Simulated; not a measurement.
**C₃H₇Cl₂Ga: reading failed and doubtful runs**

3 inputs were typed for C₃H₇Cl₂Ga. Each is run as it stands; the log then has to tell whether the result can be used.

The runs use an electronic-structure code, Gaussian basis; the settings change from run to run.

## (1) The geometry

The geometry comes from an earlier relaxation with PBE0-D4 in a triple-zeta def2 set; it is a stationary point, not always the lowest conformer.

SMILES `C[CH](C)[Ga]([Cl])[Cl]`, 13 atoms, charge 0, spin multiplicity 1.

Atoms are counted from 1 here; the program's logs count them from 0.

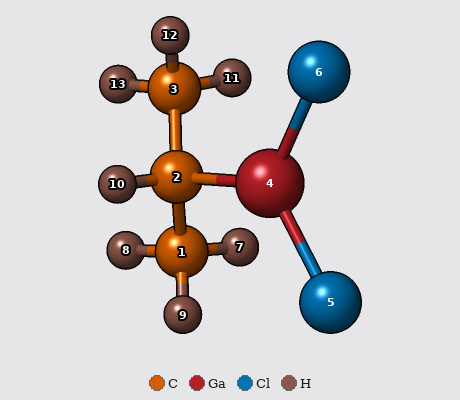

The structure; carbon orange, gallium red, chlorine blue, hydrogen brown; atoms are numbered from 1 in the order of the file.

## (2) Input 1

File in.yaml:

```yaml
crystal:
  periodic: [false, false, false]
  atoms:
    - {symbol: C, position_ang: [1.177237, -0.987825, -2.918140]}
    - {symbol: C, position_ang: [0.823938, 0.472851, 0.077248]}
    - {symbol: C, position_ang: [1.062820, -1.698894, 2.618534]}
    - {symbol: Ga, position_ang: [-2.846538, 2.770162, 0.297473]}
    - {symbol: Cl, position_ang: [-4.947991, 4.633407, -3.490793]}
    - {symbol: Cl, position_ang: [-5.078553, 3.668128, 4.353439]}
    - {symbol: H, position_ang: [-0.495724, -2.678196, -3.280057]}
    - {symbol: H, position_ang: [3.325255, -2.069601, -3.067550]}
    - {symbol: H, position_ang: [1.018115, 0.585556, -4.726200]}
    - {symbol: H, position_ang: [2.545085, 2.148371, 0.328341]}
    - {symbol: H, position_ang: [-0.613756, -3.417931, 2.472733]}
    - {symbol: H, position_ang: [0.821061, -0.632376, 4.757247]}
    - {symbol: H, position_ang: [3.209052, -2.793654, 2.577726]}
basis:
  gaussian: {orbitals: cc-pVTZ-DK, fitting: {mean_field: cc-pVTZ-jkfit}}
hamiltonian: {xc: {name: BHLYP}, dispersion: d4}
```

On the command line:

```bash
$ dft run in.yaml --threads 4 --pin off --events-out ev --progress --plain --max-ram 11315MiB
```

Output:

```text
Functional definition: BHLYP
  name "BHLYP"
  cite "Becke, J. Chem. Phys. 98, 1372 (1993) doi:10.1063/1.464304"
  cite "Becke, Phys. Rev. A 38, 3098 (1988) doi:10.1103/PhysRevA.38.3098"
  cite "Lee, Yang & Parr, Phys. Rev. B 37, 785 (1988) doi:10.1103/PhysRevB.37.785"
  parameter a = 0.5
  exchange = (1 - a)*b88_x + a*exact_x
  correlation = lyp_c
896 factors; integrals over basis functions are off by at most 8.0e-1 eV
mean field evaluation 1: about -81175.4043 eV, gradient 5.2e1 eV
mean field evaluation 2: about -80465.0741 eV, gradient 2.8e2 eV
mean field evaluation 4: about -80944.3271 eV, gradient 1.5e2 eV
mean field evaluation 8: about -81191.7498 eV, gradient 5.2e0 eV
mean field evaluation 16: about -81192.2338 eV, gradient 1.3e-1 eV
mean field evaluation 32: about -81192.2695 eV, gradient 2.6e-5 eV
mean field evaluation 64: about -81192.2690 eV, gradient 3.9e-2 eV
mean field evaluation 96: about -81192.0598 eV, gradient 3.4e0 eV
mean field -81192.26948162 eV, -2983.7608693526 hartree, gradient 6.4e-6 eV, S^2 0.000000; 6 other end points of the search recorded, 0 dependent functions left out
reference -81192.26987174 eV, -2983.7608836894 hartree; 45, 45 occupied and 254, 254 virtual orbitals, 896 factors
Total energy: -81192.44629387 eV, -2983.7673670831 hartree
Relativity: scalar
```

It took 57 s on 4 threads of Arm Neoverse V1, shared host; peak memory 0.71 GiB.

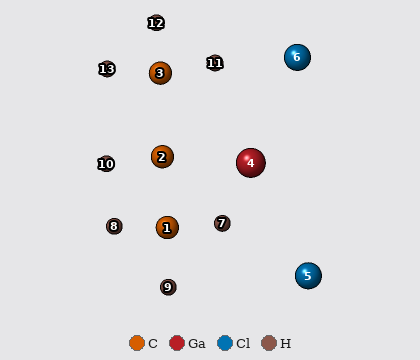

The geometry of this input.

**Diagnosis.** The run converged, but a converged run isn't a right one. The geometry is stretched to more than twice its size. The shortest distance is 2.40 Å (C1–H9), against 1.09 Å in the relaxed molecule. Its energy is no property of the relaxed molecule. Cure: use the relaxed coordinates.

## (3) Input 2

File in.yaml:

```yaml
crystal:
  periodic: [false, false, false]
  atoms:
    - {symbol: C, position_ang: [0.709725, -0.515095, -1.389651]}
    - {symbol: C, position_ang: [0.416736, 0.422779, -0.089962]}
    - {symbol: C, position_ang: [0.448461, -0.684426, 1.294786]}
    - {symbol: Ga, position_ang: [-1.202701, 1.392132, 0.186269]}
    - {symbol: Cl, position_ang: [-2.128571, 1.927303, -1.378564]}
    - {symbol: Cl, position_ang: [-2.122470, 1.690983, 2.235917]}
    - {symbol: H, position_ang: [-0.213172, -1.357415, -1.306304]}
    - {symbol: H, position_ang: [1.470705, -1.001650, -1.505264]}
    - {symbol: H, position_ang: [0.592313, 0.167137, -2.299898]}
    - {symbol: H, position_ang: [1.197743, 0.907888, 0.242442]}
    - {symbol: H, position_ang: [-0.294734, -1.588606, 1.137882]}
    - {symbol: H, position_ang: [0.250030, -0.122929, 2.050940]}
    - {symbol: H, position_ang: [1.285491, -1.132202, 1.449436]}
basis:
  gaussian: {orbitals: "6-31G*", point_charges: [{charge: 1.00, position_ang: [5.787, 0.448, -0.437]}]}
total_charge: 1
magnetization: {spin_polarized: true, initial_magnetization: 1}
hamiltonian: {xc: {name: B3LYP-D3}}
output: {forces: true}
```

The command is unchanged.

Output:

```text
Error: YAML parse error: error: line 21 column 19: hamiltonian.xc: no functional is named "B3LYP-D3"; the names, which are not case-sensitive, are SVWN5, SPW92, PBE, PBE0, PBEsol, revPBE, revPBE0, RPBE, rPW86-PBE, HSE06, wPBEh, LC-wPBE, HISS, HF, BLYP, B3LYP, B3LYP5, BHLYP, CAM-B3LYP, r2SCAN, r2SCANh, r2SCAN0, r2SCAN50, B97, wB97, wB97X, wB97X-V, B97M-V, wB97M-V, B2PLYP, B2GP-PLYP, PBE0-DH, PBE-QIDH
  --> <input>:21:19
   |
19 | total_charge: 1
20 | magnetization: {spin_polarized: true, initial_magnetization: 1}
21 | hamiltonian: {xc: {name: B3LYP-D3}}
   |                   ^ hamiltonian.xc: no functional is named "B3LYP-D3"; the names, which are not case-sensitive, are SVWN5, SPW92, PBE, PBE0, PBEsol, revPBE, revPBE0, RPBE, rPW86-PBE, HSE06, wPBEh, LC-wPBE, HISS, HF, BLYP, B3LYP, B3LYP5, BHLYP, CAM-B3LYP, r2SCAN, r2SCANh, r2SCAN0, r2SCAN50, B97, wB97, wB97X, wB97X-V, B97M-V, wB97M-V, B2PLYP, B2GP-PLYP, PBE0-DH, PBE-QIDH
22 | output: {forces: true}
   |
```

Wall time 0.05 s (4 threads of Arm Neoverse V1, shared host).

What is wrong: Refused before any calculation. The method's name isn't one that the program takes here. It also asks for charge 1 and multiplicity 2, another species or state than the molecule above. Its coordinates are also moved off the relaxed structure (shortest distance 0.91 Å, against 1.09 Å), and have to be restored too. Fix: name a functional that the program knows, and remove the point charge, and set charge and spin to those of the species named.

## (4) Input 3

File in.yaml:

```yaml
crystal:
  periodic: [false, false, false]
  atoms:
    - {symbol: C, position_ang: [0.535108, -0.449011, -1.326427]}
    - {symbol: C, position_ang: [0.374517, 0.214932, 0.035113]}
    - {symbol: C, position_ang: [0.483100, -0.772224, 1.190243]}
    - {symbol: Ga, position_ang: [-1.293881, 1.259165, 0.135215]}
    - {symbol: Cl, position_ang: [-2.249087, 2.106094, -1.586724]}
    - {symbol: Cl, position_ang: [-2.308433, 1.667331, 1.978836]}
    - {symbol: H, position_ang: [-0.225329, -1.217362, -1.490935]}
    - {symbol: H, position_ang: [1.511479, -0.940728, -1.394341]}
    - {symbol: H, position_ang: [0.462780, 0.266162, -2.148273]}
    - {symbol: H, position_ang: [-0.228980, -1.253605, 1.173969]}
    - {symbol: H, position_ang: [-0.278980, -1.553605, 1.123969]}
    - {symbol: H, position_ang: [0.373209, -0.287444, 2.162385]}
    - {symbol: H, position_ang: [1.458660, -1.269843, 1.171693]}
basis:
  gaussian: {orbitals: pcseg-2, fitting: {mean_field: def2-universal-jkfit}}
hamiltonian: {xc: {name: SPW92}, pseudopotentials: {relativity: scalar}}
output: {forces: true}
```

Launched as before.

Output, shortened:

```text
Functional definition: SPW92
  name "SPW92"
  cite "Dirac, Proc. Camb. Phil. Soc. 26, 376 (1930) doi:10.1017/S0305004100016108"
  cite "Slater, Phys. Rev. 81, 385 (1951) doi:10.1103/PhysRev.81.385"
  cite "Perdew & Wang, Phys. Rev. B 45, 13244 (1992) doi:10.1103/PhysRevB.45.13244"
[...]
873 factors; integrals over basis functions are off by at most 1.0e0 eV
[...]
mean field -80922.10588542 eV, -2973.8325403159 hartree, gradient 3.0e-5 eV, S^2 0.000000; 0 other end points of the search recorded, 0 dependent functions left out
[...]
reference -80922.10593789 eV, -2973.8325422441 hartree; 45, 45 occupied and 254, 254 virtual orbitals, 873 factors
Total energy: -80922.10593789 eV, -2973.8325422441 hartree
Relativity: scalar
Atom 0 at     0.535108    -0.449011    -1.326427 Å, force     0.097870     0.320235     1.196237 eV/Å
[...]
Atom 3 at    -1.293881     1.259165     0.135215 Å, force     1.492447    -0.682833    -0.280054 eV/Å
Atom 4 at    -2.249087     2.106094    -1.586724 Å, force     0.125871    -0.029322     0.219436 eV/Å
Atom 5 at    -2.308433     1.667331     1.978836 Å, force     0.030874    -0.000013     0.074353 eV/Å
Atom 6 at    -0.225329    -1.217362    -1.490935 Å, force    -0.300375    -0.482007    -0.374161 eV/Å
Atom 7 at     1.511479    -0.940728    -1.394341 Å, force     0.396065    -0.128374    -0.122323 eV/Å
Atom 8 at     0.462780     0.266162    -2.148273 Å, force    -0.042566     0.198153    -0.151347 eV/Å
Atom 9 at    -0.228980    -1.253605     1.173969 Å, force     3.085351    96.293666    17.351445 eV/Å
Atom 10 at    -0.278980    -1.553605     1.123969 Å, force   -17.908190  -107.992985   -17.389893 eV/Å
Atom 11 at     0.373209    -0.287444     2.162385 Å, force    -0.360536    -0.051043     0.221949 eV/Å
Atom 12 at     1.458660    -1.269843     1.171693 Å, force    -0.408067    -0.982430    -0.078677 eV/Å
Dipole moment:     0.621551    -1.362921     0.522575 e Å
```

Wall time 3.7 s (4 threads of Arm Neoverse V1, shared host); peak memory 0.53 GiB.

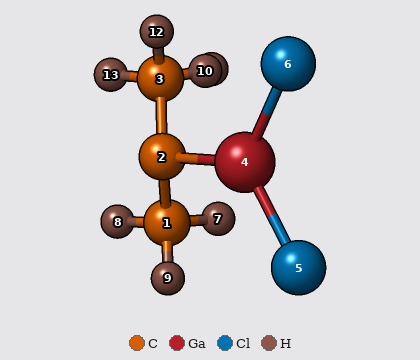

The geometry of this input.

Diagnosis: It ended without an error, which proves nothing about the input. One atom was put on top of another. The shortest distance is 0.31 Å (H10–H11), against 1.09 Å in the relaxed molecule. Its energy is no property of the relaxed molecule. To mend it, restore the atom's position.

## (5) Summary

| input | level | ended | cause | time |
| --- | --- | --- | --- | --- |
| 1 | BHLYP/cc-pVTZ-DK | converged | the geometry is stretched to more than twice its size | 57 s |
| 2 | B3LYP-D3/6-31G* | refused | the method's name isn't one that the program takes here | 0.05 s |
| 3 | SPW92/pcseg-2 | converged | one atom was put on top of another | 3.7 s |

2 converged, 1 refused. A refusal costs next to no computing time. The dangerous case is the input that converges on a wrong geometry, charge, spin, basis or grid: often only a look at the input shows it.
